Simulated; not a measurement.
# How the atoms sit in ScIr₂

ScIr₂ in the cubic space group Fd3̄m; a = 7.324 Å. This is the relaxed structure, by PBEsol.

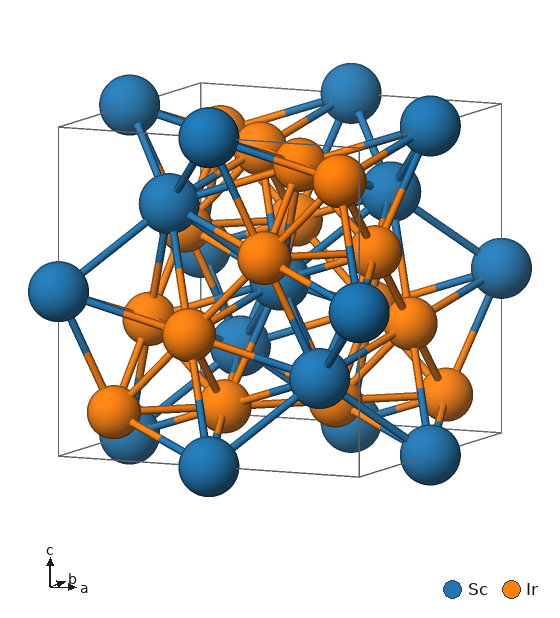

Thin lines mark the conventional cell.

Each Sc has twelve Ir and four Sc neighbours, twelve at 3.04 Å and four at 3.17 Å. Each Ir has six Ir and six Sc neighbours, six at 2.59 Å and six at 3.04 Å, at the corners of a distorted icosahedron.

With 8 formula units in a cell of 392.9 Å³ the density is 14.52 g/cm³.

Cost of the run (cell relaxation, PBEsol, ScIr2, 6 atoms, k-mesh 8×8×8, cutoff 420 eV): 8.3 s of wall time on 4 threads of Intel Xeon Platinum 8375C at 2.90GHz (Ice Lake), shared host.
